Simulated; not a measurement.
# SiCCl (quartet): PBE, BLYP, r2SCAN, B97M-V, PBE0, B3LYP over vertical spin and charge gaps, def2-QZVPP

How well do these functionals follow the top wave-function level for SiCCl (quartet) over vertical spin and charge gaps?

The runs use an electronic-structure code, Gaussian basis; def2-QZVPP, all electrons in the functionals.

To be run: PBE, BLYP, r2SCAN, B97M-V, PBE0, B3LYP, at charge 0, quartet; charge 0, doublet; charge 0, sextet; charge 1, triplet; charge 1, quintet.

3 further runs of the same task are left out: 1 that didn't finish, 2 set aside as unsound or not needed.

### 1 The system

The geometry is a PBE0/def2-TZVP stationary point (not a proven minimum).

3 atoms, charge 0, spin multiplicity 4.

Atoms are counted from 1 here; the program's logs count them from 0.

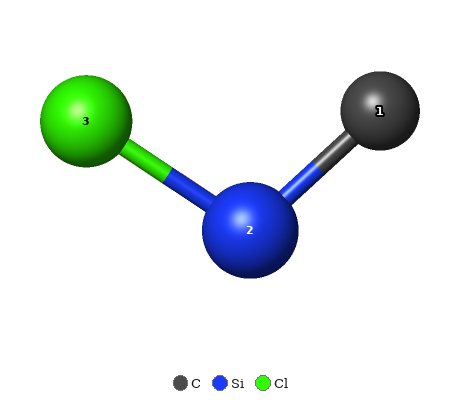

The geometry (carbon dark grey, silicon blue, chlorine green); atoms are numbered from 1 in the order of the file.

No dispersion term is added; B97M-V holds VV10 nonlocal correlation. B3LYP takes the VWN-RPA correlation.

The geometry shown and the zero of energy belong to the point charge 0, quartet. The yardstick, UCCSD(T), and other wave-function levels (R restricted, U unrestricted, valence and pair active spaces) come from earlier runs.

### 2 PBE, charge 0, quartet

in.yaml

```yaml
crystal:
  periodic: [false, false, false]
  atoms:
    - {symbol: C, position_ang: [0.000000, -0.896812, 1.818922]}
    - {symbol: Si, position_ang: [0.000000, 0.607235, 0.728623]}
    - {symbol: Cl, position_ang: [0.000000, -0.177225, -1.193419]}
basis:
  gaussian: {orbitals: "def2-QZVPP.json"}
magnetization: {spin_polarized: true, initial_magnetization: 3}
hamiltonian: {xc: {name: PBE}}
output: {orbitals: {seedname: orbitals}}
```

The run is started by

```bash
dft run in.yaml --threads 1 --pin off --events-out ev --progress --plain --max-ram 2393MiB
```

The program printed, shortened:

```text
Functional definition: PBE
  name "PBE"
  cite "Perdew, Burke & Ernzerhof, Phys. Rev. Lett. 77, 3865 (1996) doi:10.1103/PhysRevLett.77.3865"
  parent pbe
[...]
850 factors; their error is unknown
[...]
mean field -21423.52037550 eV, -787.2998524159 hartree, gradient 8.4e-5 eV, S^2 3.754612; 0 other end points of the search recorded, 0 dependent functions left out
reference -21423.52041146 eV, -787.2998537376 hartree; 20, 17 occupied and 177, 180 virtual orbitals, 850 factors
Total energy: -21423.52041146 eV, -787.2998537376 hartree
```

Wall time 6.5 s (1 thread of Arm Neoverse V2, shared host); peak memory 0.37 GiB.

From the report: ⟨S²⟩ of the determinant 3.755 (pure quartet: 3.75).

### 3 PBE, charge 0, doublet

Edit in.yaml of step 2 so:

```diff
@@ -8,3 +8,3 @@
   gaussian: {orbitals: "def2-QZVPP.json"}
-magnetization: {spin_polarized: true, initial_magnetization: 3}
+magnetization: {spin_polarized: true, initial_magnetization: 1}
 hamiltonian: {xc: {name: PBE}}
```

Launched as before.

The program printed, shortened:

```text
Functional definition: PBE
  name "PBE"
  cite "Perdew, Burke & Ernzerhof, Phys. Rev. Lett. 77, 3865 (1996) doi:10.1103/PhysRevLett.77.3865"
  parent pbe
[...]
850 factors; their error is unknown
[...]
mean field -21423.37200413 eV, -787.2943998688 hartree, gradient 9.8e-6 eV, S^2 1.506386; 15 other end points of the search recorded, 0 dependent functions left out
reference -21423.37203950 eV, -787.2944011685 hartree; 19, 18 occupied and 178, 179 virtual orbitals, 850 factors
Total energy: -21423.37203950 eV, -787.2944011685 hartree
```

It took 67 s on 1 thread of Arm Neoverse V2, shared host; peak memory 0.48 GiB.

From the report: ⟨S²⟩ of the determinant 1.506 (pure doublet: 0.75). The determinant is far from a pure spin state, so its energy mixes those of several spin states (harmless only where they are near-degenerate, as at dissociation).

From charge 0, quartet: +14.3 kJ/mol.

### 4 PBE, charge 0, sextet

Edit in.yaml of step 3 so:

```diff
@@ -8,3 +8,3 @@
   gaussian: {orbitals: "def2-QZVPP.json"}
-magnetization: {spin_polarized: true, initial_magnetization: 1}
+magnetization: {spin_polarized: true, initial_magnetization: 5}
 hamiltonian: {xc: {name: PBE}}
```

The command is unchanged.

The program printed, shortened:

```text
Functional definition: PBE
  name "PBE"
  cite "Perdew, Burke & Ernzerhof, Phys. Rev. Lett. 77, 3865 (1996) doi:10.1103/PhysRevLett.77.3865"
  parent pbe
[...]
850 factors; their error is unknown
[...]
mean field -21420.09430044 eV, -787.1739464797 hartree, gradient 3.2e-5 eV, S^2 8.753373; 2 other end points of the search recorded, 0 dependent functions left out
reference -21420.09433989 eV, -787.1739479295 hartree; 21, 16 occupied and 176, 181 virtual orbitals, 850 factors
Total energy: -21420.09433989 eV, -787.1739479295 hartree
```

Run time: 11 s. Hardware: 1 thread of Arm Neoverse V2, shared host; peak memory 0.38 GiB.

From the report: ⟨S²⟩ of the determinant 8.753 (pure sextet: 8.75).

From charge 0, quartet: +330.6 kJ/mol.

### 5 PBE, charge 1, triplet

Edit in.yaml of step 4 so:

```diff
@@ -8,3 +8,4 @@
   gaussian: {orbitals: "def2-QZVPP.json"}
-magnetization: {spin_polarized: true, initial_magnetization: 5}
+total_charge: 1
+magnetization: {spin_polarized: true, initial_magnetization: 2}
 hamiltonian: {xc: {name: PBE}}
```

Launched as before.

The program printed, shortened:

```text
Functional definition: PBE
  name "PBE"
  cite "Perdew, Burke & Ernzerhof, Phys. Rev. Lett. 77, 3865 (1996) doi:10.1103/PhysRevLett.77.3865"
  parent pbe
[...]
850 factors; their error is unknown
[...]
mean field -21414.48129856 eV, -786.9676724654 hartree, gradient 1.6e-5 eV, S^2 2.005673; 8 other end points of the search recorded, 0 dependent functions left out
reference -21414.48133868 eV, -786.9676739395 hartree; 19, 17 occupied and 178, 180 virtual orbitals, 850 factors
Total energy: -21414.48133868 eV, -786.9676739395 hartree
```

Run time: 26 s. Hardware: 1 thread of Arm Neoverse V2, shared host; peak memory 0.43 GiB.

From the report: ⟨S²⟩ of the determinant 2.006 (pure triplet: 2.00).

From charge 0, quartet: +872.1 kJ/mol.

### 6 PBE, charge 1, quintet

Edit in.yaml of step 5 so:

```diff
@@ -9,3 +9,3 @@
 total_charge: 1
-magnetization: {spin_polarized: true, initial_magnetization: 2}
+magnetization: {spin_polarized: true, initial_magnetization: 4}
 hamiltonian: {xc: {name: PBE}}
```

The command is unchanged.

The program printed, shortened:

```text
Functional definition: PBE
  name "PBE"
  cite "Perdew, Burke & Ernzerhof, Phys. Rev. Lett. 77, 3865 (1996) doi:10.1103/PhysRevLett.77.3865"
  parent pbe
[...]
850 factors; their error is unknown
[...]
mean field -21413.21423386 eV, -786.9211086966 hartree, gradient 5.7e-5 eV, S^2 6.003525; 4 other end points of the search recorded, 0 dependent functions left out
reference -21413.21427670 eV, -786.9211102707 hartree; 20, 16 occupied and 177, 181 virtual orbitals, 850 factors
Total energy: -21413.21427670 eV, -786.9211102707 hartree
```

It took 19 s on 1 thread of Arm Neoverse V2, shared host; peak memory 0.42 GiB.

From the report: ⟨S²⟩ of the determinant 6.004 (pure quintet: 6.00).

From charge 0, quartet: +994.4 kJ/mol.

### 7 BLYP, charge 0, quartet

Edit in.yaml of step 6 so:

```diff
@@ -8,5 +8,3 @@
   gaussian: {orbitals: "def2-QZVPP.json"}
-total_charge: 1
-magnetization: {spin_polarized: true, initial_magnetization: 4}
-hamiltonian: {xc: {name: PBE}}
-output: {orbitals: {seedname: orbitals}}
+magnetization: {spin_polarized: true, initial_magnetization: 3}
+hamiltonian: {xc: {name: BLYP}}
```

The command is unchanged.

The program printed, shortened:

```text
Functional definition: BLYP
  name "BLYP"
  cite "Becke, Phys. Rev. A 38, 3098 (1988) doi:10.1103/PhysRevA.38.3098"
  cite "Lee, Yang & Parr, Phys. Rev. B 37, 785 (1988) doi:10.1103/PhysRevB.37.785"
[...]
850 factors; their error is unknown
[...]
mean field -21433.82610099 eV, -787.6785808423 hartree, gradient 4.7e-5 eV, S^2 3.754844; 0 other end points of the search recorded, 0 dependent functions left out
reference -21433.82637366 eV, -787.6785908626 hartree; 20, 17 occupied and 177, 180 virtual orbitals, 850 factors
Total energy: -21433.82637366 eV, -787.6785908626 hartree
```

Run time: 4.8 s. Hardware: 1 thread of Arm Neoverse V2, shared host.

From the report: ⟨S²⟩ of the determinant 3.755 (pure quartet: 3.75).

### 8 BLYP, charge 0, doublet

Edit in.yaml of step 7 so:

```diff
@@ -8,3 +8,3 @@
   gaussian: {orbitals: "def2-QZVPP.json"}
-magnetization: {spin_polarized: true, initial_magnetization: 3}
+magnetization: {spin_polarized: true, initial_magnetization: 1}
 hamiltonian: {xc: {name: BLYP}}
```

Launched as before.

The program printed, shortened:

```text
Functional definition: BLYP
  name "BLYP"
  cite "Becke, Phys. Rev. A 38, 3098 (1988) doi:10.1103/PhysRevA.38.3098"
  cite "Lee, Yang & Parr, Phys. Rev. B 37, 785 (1988) doi:10.1103/PhysRevB.37.785"
[...]
850 factors; their error is unknown
[...]
mean field -21433.74479049 eV, -787.6755927364 hartree, gradient 8.0e-6 eV, S^2 1.436127; 20 other end points of the search recorded, 0 dependent functions left out
reference -21433.74506870 eV, -787.6756029605 hartree; 19, 18 occupied and 178, 179 virtual orbitals, 850 factors
Total energy: -21433.74506870 eV, -787.6756029605 hartree
```

Wall time 1.7 min (1 thread of Arm Neoverse V2, shared host); peak memory 0.5 GiB.

From the report: ⟨S²⟩ of the determinant 1.436 (pure doublet: 0.75). The determinant is far from a pure spin state, so its energy mixes those of several spin states (harmless only where they are near-degenerate, as at dissociation).

From charge 0, quartet: +7.8 kJ/mol.

### 9 BLYP, charge 0, sextet

Edit in.yaml of step 8 so:

```diff
@@ -8,3 +8,3 @@
   gaussian: {orbitals: "def2-QZVPP.json"}
-magnetization: {spin_polarized: true, initial_magnetization: 1}
+magnetization: {spin_polarized: true, initial_magnetization: 5}
 hamiltonian: {xc: {name: BLYP}}
```

Launched as before.

The program printed, shortened:

```text
Functional definition: BLYP
  name "BLYP"
  cite "Becke, Phys. Rev. A 38, 3098 (1988) doi:10.1103/PhysRevA.38.3098"
  cite "Lee, Yang & Parr, Phys. Rev. B 37, 785 (1988) doi:10.1103/PhysRevB.37.785"
[...]
850 factors; their error is unknown
[...]
mean field -21430.06358346 eV, -787.5403108733 hartree, gradient 7.2e-6 eV, S^2 8.753793; 4 other end points of the search recorded, 0 dependent functions left out
reference -21430.06386159 eV, -787.5403210946 hartree; 21, 16 occupied and 176, 181 virtual orbitals, 850 factors
Total energy: -21430.06386159 eV, -787.5403210946 hartree
```

Wall time 15 s (1 thread of Arm Neoverse V2, shared host); peak memory 0.39 GiB.

From the report: ⟨S²⟩ of the determinant 8.754 (pure sextet: 8.75).

From charge 0, quartet: +363.0 kJ/mol.

### 10 BLYP, charge 1, triplet

Edit in.yaml of step 9 so:

```diff
@@ -8,3 +8,4 @@
   gaussian: {orbitals: "def2-QZVPP.json"}
-magnetization: {spin_polarized: true, initial_magnetization: 5}
+total_charge: 1
+magnetization: {spin_polarized: true, initial_magnetization: 2}
 hamiltonian: {xc: {name: BLYP}}
```

Launched as before.

The program printed, shortened:

```text
Functional definition: BLYP
  name "BLYP"
  cite "Becke, Phys. Rev. A 38, 3098 (1988) doi:10.1103/PhysRevA.38.3098"
  cite "Lee, Yang & Parr, Phys. Rev. B 37, 785 (1988) doi:10.1103/PhysRevB.37.785"
[...]
850 factors; their error is unknown
[...]
mean field -21425.00423805 eV, -787.3543833588 hartree, gradient 1.9e-5 eV, S^2 2.005063; 7 other end points of the search recorded, 0 dependent functions left out
reference -21425.00453342 eV, -787.3543942135 hartree; 19, 17 occupied and 178, 180 virtual orbitals, 850 factors
Total energy: -21425.00453342 eV, -787.3543942135 hartree
```

It took 22 s on 1 thread of Arm Neoverse V2, shared host; peak memory 0.38 GiB.

From the report: ⟨S²⟩ of the determinant 2.005 (pure triplet: 2.00).

From charge 0, quartet: +851.2 kJ/mol.

### 11 BLYP, charge 1, quintet

Edit in.yaml of step 10 so:

```diff
@@ -9,3 +9,3 @@
 total_charge: 1
-magnetization: {spin_polarized: true, initial_magnetization: 2}
+magnetization: {spin_polarized: true, initial_magnetization: 4}
 hamiltonian: {xc: {name: BLYP}}
```

The command is unchanged.

The program printed, shortened:

```text
Functional definition: BLYP
  name "BLYP"
  cite "Becke, Phys. Rev. A 38, 3098 (1988) doi:10.1103/PhysRevA.38.3098"
  cite "Lee, Yang & Parr, Phys. Rev. B 37, 785 (1988) doi:10.1103/PhysRevB.37.785"
[...]
850 factors; their error is unknown
[...]
mean field -21423.49112488 eV, -787.2987774755 hartree, gradient 3.7e-5 eV, S^2 6.003644; 4 other end points of the search recorded, 0 dependent functions left out
reference -21423.49142348 eV, -787.2987884488 hartree; 20, 16 occupied and 177, 181 virtual orbitals, 850 factors
Total energy: -21423.49142348 eV, -787.2987884488 hartree
```

It took 19 s on 1 thread of Arm Neoverse V2, shared host; peak memory 0.42 GiB.

From the report: ⟨S²⟩ of the determinant 6.004 (pure quintet: 6.00).

From charge 0, quartet: +997.2 kJ/mol.

### 12 r2SCAN, charge 0, quartet

Edit in.yaml of step 11 so:

```diff
@@ -8,4 +8,3 @@
   gaussian: {orbitals: "def2-QZVPP.json"}
-total_charge: 1
-magnetization: {spin_polarized: true, initial_magnetization: 4}
-hamiltonian: {xc: {name: BLYP}}
+magnetization: {spin_polarized: true, initial_magnetization: 3}
+hamiltonian: {xc: {name: r2SCAN}}
```

Same command.

The program printed, shortened:

```text
Functional definition: r2SCAN
  name "r2SCAN"
  cite "Furness, Kaplan, Ning, Perdew & Sun, J. Phys. Chem. Lett. 11, 8208 (2020) doi:10.1021/acs.jpclett.0c02405"
  cite "Furness, Kaplan, Ning, Perdew & Sun, J. Phys. Chem. Lett. 11, 9248 (2020) doi:10.1021/acs.jpclett.0c03077"
  parent r2scan
[...]
850 factors; their error is unknown
[...]
mean field -21431.81384142 eV, -787.6046316671 hartree, gradient 3.7e-5 eV, S^2 3.760845; 1 other end points of the search recorded, 0 dependent functions left out
reference -21431.81385583 eV, -787.6046321967 hartree; 20, 17 occupied and 177, 180 virtual orbitals, 850 factors
Total energy: -21431.81385583 eV, -787.6046321967 hartree
```

Run time: 15 s. Hardware: 1 thread of Arm Neoverse V2, shared host; peak memory 0.27 GiB.

From the report: ⟨S²⟩ of the determinant 3.761 (pure quartet: 3.75).

### 13 r2SCAN, charge 0, doublet

Edit in.yaml of step 12 so:

```diff
@@ -8,3 +8,3 @@
   gaussian: {orbitals: "def2-QZVPP.json"}
-magnetization: {spin_polarized: true, initial_magnetization: 3}
+magnetization: {spin_polarized: true, initial_magnetization: 1}
 hamiltonian: {xc: {name: r2SCAN}}
```

Same command.

The program printed, shortened:

```text
Functional definition: r2SCAN
  name "r2SCAN"
  cite "Furness, Kaplan, Ning, Perdew & Sun, J. Phys. Chem. Lett. 11, 8208 (2020) doi:10.1021/acs.jpclett.0c02405"
  cite "Furness, Kaplan, Ning, Perdew & Sun, J. Phys. Chem. Lett. 11, 9248 (2020) doi:10.1021/acs.jpclett.0c03077"
  parent r2scan
[...]
850 factors; their error is unknown
[...]
mean field -21431.60718888 eV, -787.5970373263 hartree, gradient 6.0e-6 eV, S^2 1.599896; 17 other end points of the search recorded, 0 dependent functions left out
reference -21431.60720336 eV, -787.5970378583 hartree; 19, 18 occupied and 178, 179 virtual orbitals, 850 factors
Total energy: -21431.60720336 eV, -787.5970378583 hartree
```

Run time: 5.1 min. Hardware: 1 thread of Arm Neoverse V2, shared host; peak memory 0.57 GiB.

From the report: ⟨S²⟩ of the determinant 1.600 (pure doublet: 0.75). The determinant is far from a pure spin state, so its energy mixes those of several spin states (harmless only where they are near-degenerate, as at dissociation).

From charge 0, quartet: +19.9 kJ/mol.

### 14 r2SCAN, charge 0, sextet

Edit in.yaml of step 13 so:

```diff
@@ -8,3 +8,3 @@
   gaussian: {orbitals: "def2-QZVPP.json"}
-magnetization: {spin_polarized: true, initial_magnetization: 1}
+magnetization: {spin_polarized: true, initial_magnetization: 5}
 hamiltonian: {xc: {name: r2SCAN}}
```

The command is unchanged.

The program printed, shortened:

```text
Functional definition: r2SCAN
  name "r2SCAN"
  cite "Furness, Kaplan, Ning, Perdew & Sun, J. Phys. Chem. Lett. 11, 8208 (2020) doi:10.1021/acs.jpclett.0c02405"
  cite "Furness, Kaplan, Ning, Perdew & Sun, J. Phys. Chem. Lett. 11, 9248 (2020) doi:10.1021/acs.jpclett.0c03077"
  parent r2scan
[...]
850 factors; their error is unknown
[...]
mean field -21428.85321466 eV, -787.4958306403 hartree, gradient 6.1e-5 eV, S^2 8.756854; 2 other end points of the search recorded, 0 dependent functions left out
reference -21428.85323064 eV, -787.4958312276 hartree; 21, 16 occupied and 176, 181 virtual orbitals, 850 factors
Total energy: -21428.85323064 eV, -787.4958312276 hartree
```

Run time: 25 s. Hardware: 1 thread of Arm Neoverse V2, shared host; peak memory 0.42 GiB.

From the report: ⟨S²⟩ of the determinant 8.757 (pure sextet: 8.75).

From charge 0, quartet: +285.7 kJ/mol.

### 15 r2SCAN, charge 1, triplet

Edit in.yaml of step 14 so:

```diff
@@ -8,3 +8,4 @@
   gaussian: {orbitals: "def2-QZVPP.json"}
-magnetization: {spin_polarized: true, initial_magnetization: 5}
+total_charge: 1
+magnetization: {spin_polarized: true, initial_magnetization: 2}
 hamiltonian: {xc: {name: r2SCAN}}
```

Launched as before.

The program printed, shortened:

```text
Functional definition: r2SCAN
  name "r2SCAN"
  cite "Furness, Kaplan, Ning, Perdew & Sun, J. Phys. Chem. Lett. 11, 8208 (2020) doi:10.1021/acs.jpclett.0c02405"
  cite "Furness, Kaplan, Ning, Perdew & Sun, J. Phys. Chem. Lett. 11, 9248 (2020) doi:10.1021/acs.jpclett.0c03077"
  parent r2scan
[...]
850 factors; their error is unknown
[...]
mean field -21422.59066496 eV, -787.2656861839 hartree, gradient 7.5e-6 eV, S^2 2.289847; 9 other end points of the search recorded, 0 dependent functions left out
reference -21422.59067982 eV, -787.2656867299 hartree; 19, 17 occupied and 178, 180 virtual orbitals, 850 factors
Total energy: -21422.59067982 eV, -787.2656867299 hartree
```

Run time: 99 s. Hardware: 1 thread of Arm Neoverse V2, shared host; peak memory 0.54 GiB.

From the report: ⟨S²⟩ of the determinant 2.290 (pure triplet: 2.00).

From charge 0, quartet: +889.9 kJ/mol.

### 16 r2SCAN, charge 1, quintet

Edit in.yaml of step 15 so:

```diff
@@ -9,3 +9,3 @@
 total_charge: 1
-magnetization: {spin_polarized: true, initial_magnetization: 2}
+magnetization: {spin_polarized: true, initial_magnetization: 4}
 hamiltonian: {xc: {name: r2SCAN}}
```

Launched as before.

The program printed, shortened:

```text
Functional definition: r2SCAN
  name "r2SCAN"
  cite "Furness, Kaplan, Ning, Perdew & Sun, J. Phys. Chem. Lett. 11, 8208 (2020) doi:10.1021/acs.jpclett.0c02405"
  cite "Furness, Kaplan, Ning, Perdew & Sun, J. Phys. Chem. Lett. 11, 9248 (2020) doi:10.1021/acs.jpclett.0c03077"
  parent r2scan
[...]
850 factors; their error is unknown
[...]
mean field -21421.74019440 eV, -787.2344319673 hartree, gradient 5.2e-5 eV, S^2 6.007377; 0 other end points of the search recorded, 0 dependent functions left out
reference -21421.74020989 eV, -787.2344325363 hartree; 20, 16 occupied and 177, 181 virtual orbitals, 850 factors
Total energy: -21421.74020989 eV, -787.2344325363 hartree
```

Run time: 12 s. Hardware: 1 thread of Arm Neoverse V2, shared host; peak memory 0.28 GiB.

From the report: ⟨S²⟩ of the determinant 6.007 (pure quintet: 6.00).

From charge 0, quartet: +972.0 kJ/mol.

### 17 B97M-V, charge 0, quartet

Edit in.yaml of step 16 so:

```diff
@@ -8,4 +8,3 @@
   gaussian: {orbitals: "def2-QZVPP.json"}
-total_charge: 1
-magnetization: {spin_polarized: true, initial_magnetization: 4}
-hamiltonian: {xc: {name: r2SCAN}}
+magnetization: {spin_polarized: true, initial_magnetization: 3}
+hamiltonian: {xc: {name: B97M-V}}
```

Launched as before.

The program printed, shortened:

```text
Functional definition: B97M-V
  name "B97M-V"
  cite "Mardirossian & Head-Gordon, J. Chem. Phys. 142, 074111 (2015) doi:10.1063/1.4907719"
  cite "Becke, J. Chem. Phys. 107, 8554 (1997) doi:10.1063/1.475007"
  cite "Vydrov & Van Voorhis, J. Chem. Phys. 133, 244103 (2010) doi:10.1063/1.3521275"
  # Of w^i u^j: cxij and so on, Table III.
[...]
  gx(w, u) = cx00 + cx01*u + cx02*u^2 + (cx10 + cx11*u)*w
[...]
  gos(w, u) = cos00 + cos01*u + cos03*u^3 + cos10*w + cos32*w^3*u^2
[...]
      + integral(e_c_pw_mod_opposite_spin*gos(b97_w_opposite, b97_u_opposite)) + vv10(b, c)
850 factors; their error is unknown
[...]
mean field -21428.66184122 eV, -787.4887977963 hartree, gradient 7.6e-5 eV, S^2 3.759561; 0 other end points of the search recorded, 0 dependent functions left out
reference -21428.66189396 eV, -787.4887997343 hartree; 20, 17 occupied and 177, 180 virtual orbitals, 850 factors
Total energy: -21428.66189396 eV, -787.4887997343 hartree
```

It took 21 s on 1 thread of Arm Neoverse V2, shared host; peak memory 0.33 GiB.

From the report: ⟨S²⟩ of the determinant 3.760 (pure quartet: 3.75).

### 18 B97M-V, charge 0, doublet

Edit in.yaml of step 17 so:

```diff
@@ -8,3 +8,3 @@
   gaussian: {orbitals: "def2-QZVPP.json"}
-magnetization: {spin_polarized: true, initial_magnetization: 3}
+magnetization: {spin_polarized: true, initial_magnetization: 1}
 hamiltonian: {xc: {name: B97M-V}}
```

Launched as before.

The program printed, shortened:

```text
Functional definition: B97M-V
  name "B97M-V"
  cite "Mardirossian & Head-Gordon, J. Chem. Phys. 142, 074111 (2015) doi:10.1063/1.4907719"
  cite "Becke, J. Chem. Phys. 107, 8554 (1997) doi:10.1063/1.475007"
  cite "Vydrov & Van Voorhis, J. Chem. Phys. 133, 244103 (2010) doi:10.1063/1.3521275"
  # Of w^i u^j: cxij and so on, Table III.
[...]
  gx(w, u) = cx00 + cx01*u + cx02*u^2 + (cx10 + cx11*u)*w
[...]
  gos(w, u) = cos00 + cos01*u + cos03*u^3 + cos10*w + cos32*w^3*u^2
[...]
      + integral(e_c_pw_mod_opposite_spin*gos(b97_w_opposite, b97_u_opposite)) + vv10(b, c)
850 factors; their error is unknown
[...]
mean field -21428.35333791 eV, -787.4774605088 hartree, gradient 2.2e-6 eV, S^2 1.377557; 16 other end points of the search recorded, 0 dependent functions left out
reference -21428.35338904 eV, -787.4774623878 hartree; 19, 18 occupied and 178, 179 virtual orbitals, 850 factors
Total energy: -21428.35338904 eV, -787.4774623878 hartree
```

It took 7.3 min on 1 thread of Arm Neoverse V2, shared host; peak memory 0.64 GiB.

From the report: ⟨S²⟩ of the determinant 1.378 (pure doublet: 0.75). The determinant is far from a pure spin state, so its energy mixes those of several spin states (harmless only where they are near-degenerate, as at dissociation).

From charge 0, quartet: +29.8 kJ/mol.

[end of part 1 of 2]
